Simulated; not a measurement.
# Which line is the isotropic one? ³¹P in Li₃MnCPO₇

Li₃MnCPO₇, orthorhombic, space group Pmn2₁ (No. 31). Each Mn ion has spin 5/2; the little of its spin density that sits at the other nuclei shifts their NMR lines. That density was computed with PBEsol (U = 3.9 eV on Mn), relaxed atoms and all moments parallel, and scaled down to the polarisation that a field gives above the ordering temperature, as S(S + 1)/(T − θ), with θ set to zero, which leaves the size of the shifts rough. The spread of the sidebands comes from the dipole fields of the ions. The spectra are drawn for 4.7 T (81.1 MHz) and 320 K, with lines of a set width; real ones are often much broader and then run together.

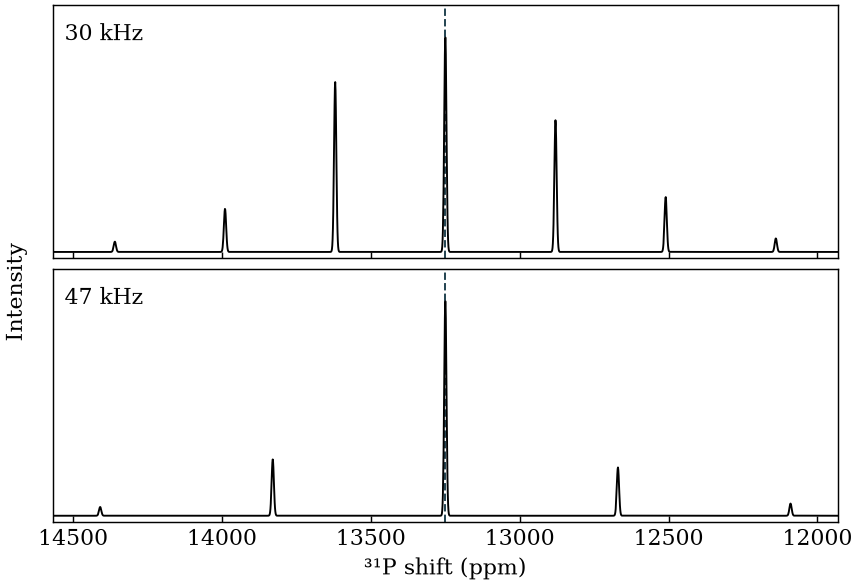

The isotropic line stands at 13250 ppm (dashed) in both spectra. All others are sidebands, 370 ppm apart at 30 kHz and 580 ppm at 47 kHz, so they move when the rate changes and give themselves away. Faster spinning also leaves fewer of them. Orbital shifts and those from an anisotropic g aren't included. The run says nothing on whether this crystal structure is the stable one.

Cost of the run (SCF and fields at the nuclei, PBEsol+U, spin-polarised, Li3MnPCO7, 26 atoms, k-mesh 4×3×4, cutoff 420 eV): 59 s of wall time on 4 threads of Arm Neoverse V2, shared host.
